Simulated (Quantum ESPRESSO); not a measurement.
# ZnS: infrared lines

ZnS (space group F4̄3m, No. 216), with a = 5.298 Å. Zone-centre modes computed with LDA in Quantum ESPRESSO (a plane-wave cutoff of 1252 eV and 8 × 8 × 8 k-points), at the computed lattice constants. Each line is drawn with a width of 10 cm⁻¹, chosen for the plot; the lines are those of transverse modes, and the longitudinal ones of polar modes lie higher.

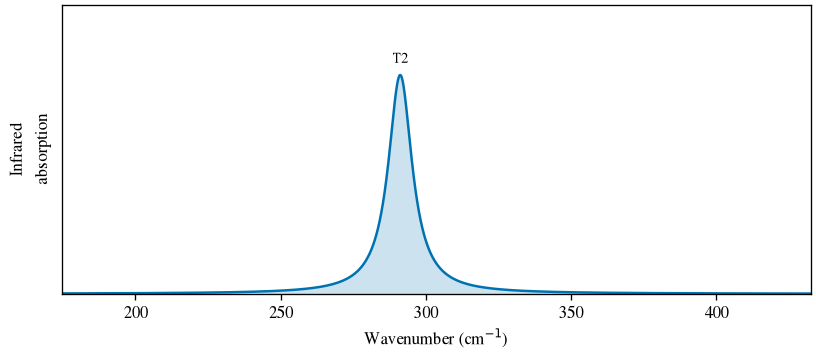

With two atoms in the primitive cell there are 3 optical modes. The two transverse ones lie at 291.2 cm⁻¹; the longitudinal one is lifted by its electric field.

Measured cost of this study's runs, whether or not they are used above (LDA, ZnS, 2 atoms, k-mesh 8×8×8, cutoff 92 Ry), on shared hosts:

| program | run | hardware | wall time |
| --- | --- | --- | --- |
| Quantum ESPRESSO's pw.x | SCF | 8 MPI ranks of Arm Neoverse V2 | 5.5 s |
| Quantum ESPRESSO's ph.x | phonons by linear response | 8 MPI ranks of Arm Neoverse V2 | 2.5 min |
| Quantum ESPRESSO's dynmat.x | zone-centre modes, IR and Raman | 1 thread of Arm Neoverse V2 | 0.47 s |

Each time is that of one step. Some steps read the files of earlier runs, which need not all be listed here.

[This study's Quantum ESPRESSO runs used version 7.5.]
